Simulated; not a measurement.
Geometry relaxation, with input and output: Cu16O3 (part 4 of 5)

Continued. System: Cu16O3 (slab, 19 atoms in the cell). Method: DFT PBE+D3(BJ), scalar-relativistic, plane waves, PAW, no spin polarisation; cutoff 420 eV, 4×4×1 k-mesh, Gaussian smearing of 0.1 eV. The structure derives from an entry of the Crystallography Open Database. The input holds or restrains some coordinates. It belongs to a series of runs on one base structure; here: 1 O3 a cell, upright, over a bridge Cu-Cu site.

Geometry of the input (Å; fractional positions):
```
5.0394  0.0000  0.0000
0.0000  5.0394  0.0000
0.0000  0.0000  25.5926
Cu 0.2500  0.2500  0.3126
Cu 0.2500  0.7500  0.3126
Cu 0.7500  0.2500  0.3126
Cu 0.7500  0.7500  0.3126
Cu 0.5000  0.5000  0.3822
Cu 0.5000  0.0000  0.3822
Cu 0.0000  0.5000  0.3822
Cu 0.0000  0.0000  0.3822
Cu 0.7500  0.7500  0.4533
Cu 0.7500  0.2500  0.4533
Cu 0.2500  0.7500  0.4533
Cu 0.2500  0.2500  0.4533
Cu 0.0000  0.0000  0.5224
Cu 0.0000  0.5000  0.5224
Cu 0.5000  0.0000  0.5224
Cu 0.5000  0.5000  0.5224
O  0.0061  0.2489  0.6938
O  0.1292  0.2271  0.6467
O  0.0000  0.2500  0.6060
```

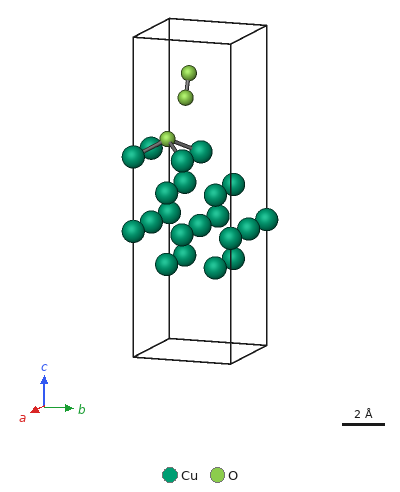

The geometry at step 14 of the log (ball-and-stick view of the cell of the calculation, with the vacuum cut short, seen slightly off an axis).

**Trajectory as extended XYZ, continued**
```
19
Lattice="5.0394 0.0000 0.0000 0.0000 5.0394 0.0000 0.0000 0.0000 25.5926" Properties=species:S:1:pos:R:3:forces:R:3 step=4 energy=-107699.58399
Cu    1.2598    1.2598    8.0000    0.0157   0.0022   0.0699
Cu    1.2598    3.7795    8.0000    0.0102  -0.0022   0.0724
Cu    3.7795    1.2598    8.0000   -0.0134   0.0024   0.0637
Cu    3.7795    3.7795    8.0000   -0.0098  -0.0017   0.0755
Cu    2.5197    2.5197    9.7817    0.0085   0.0822   0.0604
Cu    2.5197    0.0000    9.7817    0.0151  -0.0750   0.0579
Cu    0.0000    2.5197    9.7817    0.0112  -0.0212   0.0390
Cu    0.0000    0.0000    9.7817    0.0020   0.0304   0.0426
Cu    3.8029    3.7828   11.6294    0.0738  -0.0016   0.0010
Cu    3.7928    1.2618   11.6192   -0.0437   0.0034  -0.1204
Cu    1.2506    3.7844   11.6290   -0.0770   0.0015   0.0494
Cu    1.2582    1.2606   11.6171    0.0389   0.0027  -0.0479
Cu    0.0123   -0.0016   13.4876    0.0134   0.0165   0.2963
Cu    0.0168    2.5361   13.4678    0.0095  -0.0966   0.3640
Cu    2.5324   -0.0096   13.3746   -0.0289  -0.0064  -0.0060
Cu    2.5291    2.5339   13.3712   -0.0125   0.0126  -0.0235
O    -0.0799    1.2938   17.3375    0.0582   0.0079   0.0580
O     0.5389    1.0484   16.2790    0.6244  -0.0678   0.8145
O    -0.3317    1.2072   15.0898   -0.6978   0.1120  -1.8603
19
Lattice="5.0394 0.0000 0.0000 0.0000 5.0394 0.0000 0.0000 0.0000 25.5926" Properties=species:S:1:pos:R:3:forces:R:3 step=6 energy=-107700.07138
Cu    1.2598    1.2598    8.0000    0.0194   0.0013   0.0571
Cu    1.2598    3.7795    8.0000    0.0171  -0.0020   0.0736
Cu    3.7795    1.2598    8.0000   -0.0165   0.0025   0.0515
Cu    3.7795    3.7795    8.0000   -0.0163  -0.0019   0.0718
Cu    2.5197    2.5197    9.7817   -0.0135   0.1191   0.0431
Cu    2.5197    0.0000    9.7817   -0.0084  -0.1171   0.0470
Cu    0.0000    2.5197    9.7817    0.0418  -0.0254   0.0116
Cu    0.0000    0.0000    9.7817    0.0341   0.0286   0.0141
Cu    3.8134    3.7802   11.6275   -0.0453  -0.0121  -0.0941
Cu    3.7891    1.2605   11.5915   -0.0194   0.0016  -0.0726
Cu    1.2468    3.7823   11.6412    0.0220  -0.0150   0.0027
Cu    1.2619    1.2595   11.6105    0.0124   0.0033  -0.0296
Cu    0.0245   -0.0329   13.4745    0.0960  -0.1692  -0.1083
Cu    0.0219    2.5397   13.4730    0.0275  -0.0477   0.1192
Cu    2.5378   -0.0106   13.3723    0.0165   0.0752   0.0538
Cu    2.5311    2.5346   13.3655    0.0256  -0.0602   0.0494
O    -0.2245    1.3158   17.2559    0.0705  -0.0347   0.1056
O     0.4570    1.0857   16.2642    0.0827   0.0844   0.2290
O    -0.5282    1.2203   14.7628   -0.3462   0.1695  -0.6213
19
Lattice="5.0394 0.0000 0.0000 0.0000 5.0394 0.0000 0.0000 0.0000 25.5926" Properties=species:S:1:pos:R:3:forces:R:3 step=7 energy=-107700.16246
Cu    1.2598    1.2598    8.0000    0.0097  -0.0002   0.0477
Cu    1.2598    3.7795    8.0000    0.0098  -0.0008   0.0696
Cu    3.7795    1.2598    8.0000   -0.0066   0.0011   0.0416
Cu    3.7795    3.7795    8.0000   -0.0081  -0.0009   0.0578
Cu    2.5197    2.5197    9.7817   -0.0244   0.1181   0.0443
Cu    2.5197    0.0000    9.7817   -0.0188  -0.1235   0.0494
Cu    0.0000    2.5197    9.7817    0.0683  -0.0194   0.0086
Cu    0.0000    0.0000    9.7817    0.0609   0.0143   0.0129
Cu    3.8173    3.7768   11.6218   -0.0933  -0.0071  -0.1132
Cu    3.7899    1.2589   11.5775    0.0072  -0.0045  -0.0802
Cu    1.2516    3.7786   11.6469    0.0780  -0.0241  -0.0044
Cu    1.2677    1.2578   11.6075   -0.0136  -0.0001  -0.0302
Cu    0.0398   -0.0529   13.4642    0.2412  -0.3223  -0.3091
Cu    0.0317    2.5366   13.4789    0.2854   0.3936  -0.3665
Cu    2.5485   -0.0081   13.3772    0.0587   0.0813   0.0777
Cu    2.5398    2.5303   13.3699    0.0539  -0.0638   0.0868
O    -0.2310    1.3085   17.2653   -0.2592   0.0518   0.5743
O     0.4473    1.1225   16.2767    0.2743  -0.0050  -0.4590
O    -0.6289    1.2389   14.5971   -0.7252  -0.0882   0.2938
19
Lattice="5.0394 0.0000 0.0000 0.0000 5.0394 0.0000 0.0000 0.0000 25.5926" Properties=species:S:1:pos:R:3:forces:R:3 step=9 energy=-107700.51229
Cu    1.2598    1.2598    8.0000    0.0058  -0.0014   0.0394
Cu    1.2598    3.7795    8.0000    0.0092   0.0006   0.0797
Cu    3.7795    1.2598    8.0000   -0.0047  -0.0008   0.0469
Cu    3.7795    3.7795    8.0000   -0.0023   0.0003   0.0420
Cu    2.5197    2.5197    9.7817   -0.0395   0.1109  -0.0066
Cu    2.5197    0.0000    9.7817   -0.0362  -0.1244   0.0018
Cu    0.0000    2.5197    9.7817    0.1321   0.0158  -0.0061
Cu    0.0000    0.0000    9.7817    0.1271  -0.0297   0.0000
Cu    3.8181    3.7742   11.6002   -0.0925   0.0005  -0.1047
Cu    3.7965    1.2576   11.5468    0.0666  -0.0053  -0.0963
Cu    1.2837    3.7742   11.6520    0.1689  -0.0304  -0.0601
Cu    1.2848    1.2564   11.6026   -0.0310  -0.0064  -0.0269
Cu    0.0842   -0.0875   13.4067    0.0005   0.4447   0.1723
Cu    0.0661    2.5531   13.4315    0.1046  -0.3099   0.0214
Cu    2.5887    0.0062   13.4028    0.1419   0.0924   0.1870
Cu    2.5736    2.5209   13.3944    0.1297  -0.0952   0.1938
O    -0.2668    1.3011   17.2894   -0.1862   0.0328   0.4589
O     0.3220    1.1774   16.2316    0.2316  -0.0125  -0.4238
O    -0.9556    1.2334   14.3831   -0.7261  -0.0820  -0.5201
19
Lattice="5.0394 0.0000 0.0000 0.0000 5.0394 0.0000 0.0000 0.0000 25.5926" Properties=species:S:1:pos:R:3:forces:R:3 step=11 energy=-107700.75567
Cu    1.2598    1.2598    8.0000    0.0080   0.0014   0.0239
Cu    1.2598    3.7795    8.0000    0.0108  -0.0014   0.0740
Cu    3.7795    1.2598    8.0000   -0.0087   0.0010   0.0430
Cu    3.7795    3.7795    8.0000   -0.0055  -0.0013   0.0237
Cu    2.5197    2.5197    9.7817   -0.0745   0.1099  -0.0105
Cu    2.5197    0.0000    9.7817   -0.0772  -0.1131  -0.0090
Cu    0.0000    2.5197    9.7817    0.1240   0.0691  -0.0115
Cu    0.0000    0.0000    9.7817    0.1267  -0.0727  -0.0101
Cu    3.8007    3.7787   11.5932   -0.0052   0.0000  -0.0388
Cu    3.7900    1.2594   11.5298    0.0513  -0.0036  -0.0498
Cu    1.2771    3.7777   11.6580    0.0561  -0.0038  -0.0170
Cu    1.2700    1.2589   11.5973   -0.0141  -0.0020  -0.0138
Cu    0.0564   -0.0498   13.4269   -0.0108   0.2183   0.0694
Cu    0.0537    2.5503   13.4317    0.0009  -0.1732   0.0079
Cu    2.5467   -0.0047   13.4085   -0.0869  -0.0941   0.0519
Cu    2.5463    2.5285   13.4049   -0.0556   0.0563   0.0719
O     0.0461    1.1546   17.2280    0.0450   0.0082  -0.0628
O     0.5031    1.2616   16.0904    0.0792  -0.0261  -0.0119
O    -1.2074    1.2515   14.2237   -0.1642   0.0272  -0.1302
19
Lattice="5.0394 0.0000 0.0000 0.0000 5.0394 0.0000 0.0000 0.0000 25.5926" Properties=species:S:1:pos:R:3:forces:R:3 step=12 energy=-107700.80575
Cu    1.2598    1.2598    8.0000    0.0078   0.0017   0.0166
Cu    1.2598    3.7795    8.0000    0.0089  -0.0014   0.0679
Cu    3.7795    1.2598    8.0000   -0.0092   0.0013   0.0377
Cu    3.7795    3.7795    8.0000   -0.0062  -0.0013   0.0169
Cu    2.5197    2.5197    9.7817   -0.0940   0.1092  -0.0086
Cu    2.5197    0.0000    9.7817   -0.0979  -0.1062  -0.0110
Cu    0.0000    2.5197    9.7817    0.1053   0.0859  -0.0153
Cu    0.0000    0.0000    9.7817    0.1092  -0.0831  -0.0164
Cu    3.7882    3.7813   11.5926    0.0196  -0.0013  -0.0064
Cu    3.7834    1.2603   11.5267    0.0195  -0.0003  -0.0035
Cu    1.2652    3.7804   11.6582   -0.0105   0.0028  -0.0011
Cu    1.2571    1.2603   11.5950    0.0100  -0.0005  -0.0109
Cu    0.0285   -0.0252   13.4387   -0.0077   0.0552   0.0385
Cu    0.0324    2.5456   13.4309   -0.0434  -0.0653   0.0343
Cu    2.5108   -0.0142   13.4101   -0.0854  -0.0817   0.0315
Cu    2.5167    2.5365   13.4079   -0.0825   0.0760   0.0241
O     0.2131    1.1384   17.1254    0.0932   0.0175  -0.2676
O     0.6378    1.2456   15.9687    0.0562  -0.0388   0.1263
O    -1.2793    1.2580   14.2045    0.0064   0.0306  -0.0521
19
Lattice="5.0394 0.0000 0.0000 0.0000 5.0394 0.0000 0.0000 0.0000 25.5926" Properties=species:S:1:pos:R:3:forces:R:3 step=14 energy=-107700.92194
Cu    1.2598    1.2598    8.0000    0.0060  -0.0004   0.0080
Cu    1.2598    3.7795    8.0000    0.0020   0.0008   0.0612
Cu    3.7795    1.2598    8.0000   -0.0072  -0.0006   0.0299
Cu    3.7795    3.7795    8.0000   -0.0036   0.0010   0.0045
Cu    2.5197    2.5197    9.7817   -0.1151   0.1062   0.0218
Cu    2.5197    0.0000    9.7817   -0.1185  -0.0975   0.0148
Cu    0.0000    2.5197    9.7817    0.0736   0.0989   0.0033
Cu    0.0000    0.0000    9.7817    0.0766  -0.0901  -0.0018
Cu    3.7720    3.7840   11.5983    0.0168  -0.0003   0.0358
Cu    3.7735    1.2610   11.5312   -0.0248   0.0018   0.0275
Cu    1.2429    3.7834   11.6627   -0.0524   0.0016  -0.0087
Cu    1.2410    1.2614   11.5962    0.0185   0.0004  -0.0172
Cu   -0.0097   -0.0016   13.4632    0.0181  -0.0693   0.0362
Cu   -0.0039    2.5399   13.4418   -0.0331   0.0240   0.0717
Cu    2.4610   -0.0288   13.4213    0.0061  -0.0094   0.0168
Cu    2.4697    2.5507   13.4188   -0.0436   0.0381  -0.0084
O     0.3852    1.1523   16.8322   -0.0330  -0.0145  -0.0907
O     0.9300    1.1851   15.7191    0.1942  -0.0030  -0.1737
O    -1.3550    1.2658   14.1909    0.0186   0.0122  -0.0288
19
Lattice="5.0394 0.0000 0.0000 0.0000 5.0394 0.0000 0.0000 0.0000 25.5926" Properties=species:S:1:pos:R:3:forces:R:3 step=15 energy=-107700.98497
Cu    1.2598    1.2598    8.0000    0.0044  -0.0010   0.0018
Cu    1.2598    3.7795    8.0000   -0.0006   0.0016   0.0534
Cu    3.7795    1.2598    8.0000   -0.0060  -0.0012   0.0244
Cu    3.7795    3.7795    8.0000   -0.0020   0.0017  -0.0017
Cu    2.5197    2.5197    9.7817   -0.1173   0.1053   0.0415
Cu    2.5197    0.0000    9.7817   -0.1216  -0.0950   0.0329
Cu    0.0000    2.5197    9.7817    0.0575   0.1026   0.0183
Cu    0.0000    0.0000    9.7817    0.0612  -0.0918   0.0113
Cu    3.7670    3.7849   11.6034    0.0118   0.0002   0.0534
Cu    3.7696    1.2612   11.5356   -0.0378   0.0024   0.0256
Cu    1.2337    3.7844   11.6647   -0.0551  -0.0015  -0.0139
Cu    1.2357    1.2618   11.5971    0.0184   0.0026  -0.0167
Cu   -0.0207    0.0048   13.4763    0.0449  -0.0853   0.0110
Cu   -0.0159    2.5388   13.4507   -0.0198   0.0378   0.0475
Cu    2.4460   -0.0346   13.4256    0.0494   0.0226   0.0254
Cu    2.4537    2.5565   13.4228   -0.0101   0.0056  -0.0053
O     0.4513    1.1458   16.6623   -0.0585  -0.0193  -0.0236
O     1.0691    1.1693   15.5834    0.1508   0.0006  -0.2555
O    -1.3745    1.2683   14.1902    0.0298   0.0119  -0.0277
19
Lattice="5.0394 0.0000 0.0000 0.0000 5.0394 0.0000 0.0000 0.0000 25.5926" Properties=species:S:1:pos:R:3:forces:R:3 step=17 energy=-107701.07695
Cu    1.2598    1.2598    8.0000    0.0024  -0.0011  -0.0053
Cu    1.2598    3.7795    8.0000   -0.0026   0.0017   0.0493
Cu    3.7795    1.2598    8.0000   -0.0051  -0.0014   0.0212
Cu    3.7795    3.7795    8.0000    0.0004   0.0023  -0.0071
Cu    2.5197    2.5197    9.7817   -0.0925   0.1176   0.0454
Cu    2.5197    0.0000    9.7817   -0.1011  -0.1044   0.0348
Cu    0.0000    2.5197    9.7817    0.0378   0.1024   0.0221
Cu    0.0000    0.0000    9.7817    0.0466  -0.0882   0.0134
Cu    3.7709    3.7868   11.6128   -0.0059   0.0044  -0.0036
Cu    3.7677    1.2616   11.5407   -0.0129  -0.0009   0.0247
Cu    1.2303    3.7855   11.6581    0.0082   0.0023  -0.0207
Cu    1.2394    1.2626   11.5903    0.0030   0.0017  -0.0268
Cu   -0.0021   -0.0031   13.4748    0.0220  -0.0464  -0.0001
Cu   -0.0109    2.5466   13.4468   -0.0123   0.0137   0.0200
Cu    2.4626   -0.0416   13.4245    0.0990   0.0348   0.0490
Cu    2.4567    2.5656   13.4153    0.0604  -0.0396   0.0190
O     0.6032    1.0739   16.3522    0.2268  -0.0186  -0.3539
O     1.1438    1.1336   15.2023   -0.1710  -0.0072   0.2149
O    -1.3566    1.2757   14.1720   -0.1011   0.0269  -0.0993
19
Lattice="5.0394 0.0000 0.0000 0.0000 5.0394 0.0000 0.0000 0.0000 25.5926" Properties=species:S:1:pos:R:3:forces:R:3 step=18 energy=-107701.11053
Cu    1.2598    1.2598    8.0000    0.0028   0.0002  -0.0016
Cu    1.2598    3.7795    8.0000   -0.0014   0.0001   0.0549
Cu    3.7795    1.2598    8.0000   -0.0047  -0.0001   0.0245
Cu    3.7795    3.7795    8.0000   -0.0001   0.0012  -0.0008
Cu    2.5197    2.5197    9.7817   -0.0678   0.1190   0.0161
Cu    2.5197    0.0000    9.7817   -0.0808  -0.1056   0.0040
Cu    0.0000    2.5197    9.7817    0.0304   0.1013  -0.0002
Cu    0.0000    0.0000    9.7817    0.0442  -0.0872  -0.0101
Cu    3.7775    3.7874   11.6088   -0.0001  -0.0004  -0.0309
Cu    3.7701    1.2609   11.5424    0.0197   0.0002  -0.0143
Cu    1.2377    3.7856   11.6475    0.0160  -0.0032  -0.0003
Cu    1.2460    1.2623   11.5794   -0.0159   0.0049  -0.0300
Cu    0.0149   -0.0162   13.4616    0.0095   0.0113   0.0129
Cu   -0.0042    2.5520   13.4367    0.0257  -0.0003   0.0081
Cu    2.4890   -0.0449   13.4169   -0.0579  -0.0510   0.0440
Cu    2.4710    2.5669   13.4016   -0.0724   0.0889  -0.0135
O     0.7526    1.0047   16.2511    0.1429  -0.0030  -0.1328
O     1.1580    1.1218   15.0454   -0.1281  -0.0574   0.0232
O    -1.3565    1.2826   14.1374    0.1386  -0.0190   0.0460
19
Lattice="5.0394 0.0000 0.0000 0.0000 5.0394 0.0000 0.0000 0.0000 25.5926" Properties=species:S:1:pos:R:3:forces:R:3 step=20 energy=-107701.15161
Cu    1.2598    1.2598    8.0000    0.0020   0.0003   0.0051
Cu    1.2598    3.7795    8.0000    0.0005  -0.0002   0.0594
Cu    3.7795    1.2598    8.0000   -0.0026  -0.0012   0.0256
Cu    3.7795    3.7795    8.0000   -0.0008   0.0024   0.0040
Cu    2.5197    2.5197    9.7817   -0.0315   0.1216  -0.0119
Cu    2.5197    0.0000    9.7817   -0.0587  -0.1135  -0.0224
Cu    0.0000    2.5197    9.7817    0.0192   0.1127  -0.0326
Cu    0.0000    0.0000    9.7817    0.0472  -0.1049  -0.0407
Cu    3.7840    3.7864   11.6035   -0.0196   0.0074  -0.0006
Cu    3.7775    1.2584   11.5434   -0.0006  -0.0043  -0.0049
Cu    1.2498    3.7837   11.6390    0.0257   0.0010   0.0131
Cu    1.2534    1.2610   11.5632    0.0092   0.0010  -0.0042
Cu    0.0255   -0.0380   13.4499   -0.0665  -0.0192  -0.0206
Cu    0.0132    2.5518   13.4250   -0.0041   0.0362  -0.0346
Cu    2.5039   -0.0498   13.4289   -0.0502  -0.0069   0.0124
Cu    2.4842    2.5684   13.3978   -0.0192  -0.0050   0.0003
O     1.0713    0.8800   16.1588    0.0660   0.0061  -0.2064
O     1.2120    1.0401   14.8857   -0.0343  -0.0523   0.2495
O    -1.3075    1.2814   14.1201    0.1157   0.0211   0.0103
19
Lattice="5.0394 0.0000 0.0000 0.0000 5.0394 0.0000 0.0000 0.0000 25.5926" Properties=species:S:1:pos:R:3:forces:R:3 step=22 energy=-107701.18117
Cu    1.2598    1.2598    8.0000   -0.0001  -0.0005   0.0081
Cu    1.2598    3.7795    8.0000   -0.0002   0.0007   0.0635
Cu    3.7795    1.2598    8.0000    0.0003  -0.0035   0.0292
Cu    3.7795    3.7795    8.0000    0.0004   0.0050   0.0077
Cu    2.5197    2.5197    9.7817   -0.0152   0.1177  -0.0242
Cu    2.5197    0.0000    9.7817   -0.0639  -0.1070  -0.0435
Cu    0.0000    2.5197    9.7817    0.0188   0.1152  -0.0256
Cu    0.0000    0.0000    9.7817    0.0679  -0.1048  -0.0440
Cu    3.7817    3.7909   11.6014   -0.0104   0.0092  -0.0208
Cu    3.7799    1.2564   11.5418    0.0016  -0.0057  -0.0135
Cu    1.2608    3.7854   11.6396    0.0084  -0.0022   0.0068
Cu    1.2609    1.2604   11.5623   -0.0040   0.0023   0.0331
Cu    0.0179   -0.0478   13.4430    0.0242   0.0448   0.0465
Cu    0.0258    2.5560   13.4011    0.0127  -0.0117  -0.0330
Cu    2.5052   -0.0449   13.4484   -0.0133   0.0064   0.0236
Cu    2.4988    2.5578   13.3974   -0.0045  -0.0084  -0.0206
O     1.2515    0.5323   16.2051    0.0126  -0.0012  -0.2274
O     1.2692    0.8381   14.9544   -0.0380  -0.0858   0.2104
O    -1.2573    1.2926   14.1259    0.0025   0.0296   0.0236
19
Lattice="5.0394 0.0000 0.0000 0.0000 5.0394 0.0000 0.0000 0.0000 25.5926" Properties=species:S:1:pos:R:3:forces:R:3 step=23 energy=-107701.19768
Cu    1.2598    1.2598    8.0000   -0.0004  -0.0008   0.0090
Cu    1.2598    3.7795    8.0000   -0.0003   0.0012   0.0647
Cu    3.7795    1.2598    8.0000    0.0008  -0.0040   0.0305
Cu    3.7795    3.7795    8.0000    0.0005   0.0058   0.0088
Cu    2.5197    2.5197    9.7817   -0.0154   0.1147  -0.0213
Cu    2.5197    0.0000    9.7817   -0.0740  -0.0975  -0.0451
Cu    0.0000    2.5197    9.7817    0.0228   0.1158  -0.0160
Cu    0.0000    0.0000    9.7817    0.0815  -0.0988  -0.0406
Cu    3.7804    3.7948   11.5999    0.0038   0.0136  -0.0014
Cu    3.7808    1.2566   11.5407    0.0022  -0.0073  -0.0109
Cu    1.2641    3.7876   11.6422   -0.0068   0.0065   0.0012
Cu    1.2626    1.2615   11.5669   -0.0043  -0.0015   0.0179
Cu    0.0167   -0.0427   13.4494    0.0121   0.0188   0.0347
Cu    0.0296    2.5582   13.3935   -0.0019  -0.0035  -0.0386
Cu    2.5048   -0.0388   13.4574    0.0169  -0.0053   0.0004
Cu    2.5024    2.5556   13.3969    0.0042   0.0106  -0.0413
O     1.3003    0.3455   16.2100   -0.0072  -0.0499  -0.0871
O     1.2748    0.7344   14.9864   -0.0168  -0.0355   0.1004
O    -1.2473    1.3047   14.1348   -0.0178   0.0171   0.0347
```

Cost: a run of the PBE+D3(BJ) relaxation behind this (19 atoms in its input) took 30 min (wall time) on 4 threads of Intel Xeon Platinum 8488C (Sapphire Rapids), with a peak memory of 3 GiB. Command: `dft run input.yaml --threads 4 --pin off --max-ram 12288MiB --backend cpu --events-out ev --progress --plain --runs-dir out`. The host was shared with other jobs. The program was a development build.
